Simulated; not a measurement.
# Birefringence of TiO₂

Anatase (TiO₂) in the tetragonal space group I4₁/amd, a = 3.784 Å and c = 9.515 Å. The run used PBE, from independent transitions between the bands, on a mesh of 8 × 8 × 8 k-points.

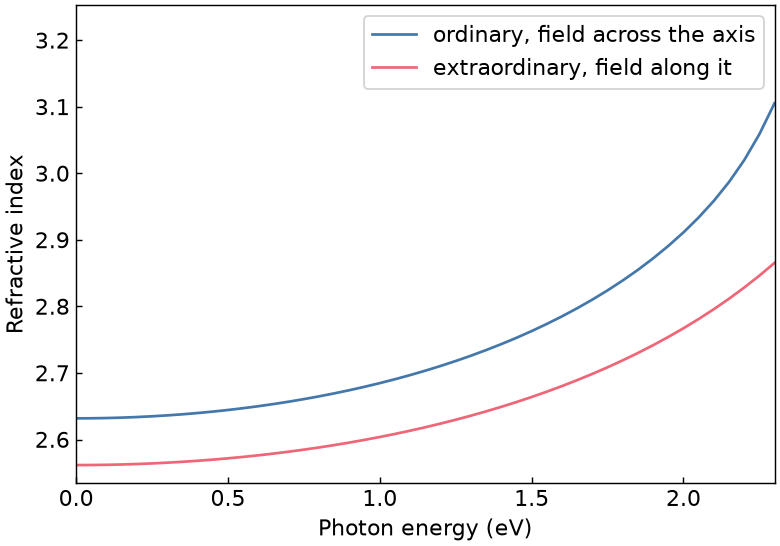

| photon energy (eV) | ordinary | extraordinary | difference |
| --- | --- | --- | --- |
| 0 | 2.632 | 2.562 | −0.070 |
| 1 | 2.685 | 2.604 | −0.081 |
| 2 | 2.911 | 2.767 | −0.144 |

In this calculation the crystal is optically negative below the gap: light polarised along the optic axis sees the lower index, and the difference far below the gap is −0.070. At 2.3 eV, just below the smallest vertical gap on the mesh of 2.46 eV, it is −0.240. Local fields are left out. They act differently on the two directions and can change the difference.

Weak waves in the curves can still stem from the k-mesh. Excitons, which would raise the index near the gap, are left out. The smallest gap of all, 2.16 eV on the mesh, is indirect; the weak absorption that sets in there needs phonons and is missing here. PBE as a rule gives too small a gap, and with it too large a refractive index.

Measured cost: 25 s on 4 threads of Arm Neoverse V2, shared host (SCF and optical response, PBE, TiO2, 6 atoms, k-mesh 8×8×8, cutoff 420 eV, dense mesh 8×8×8).
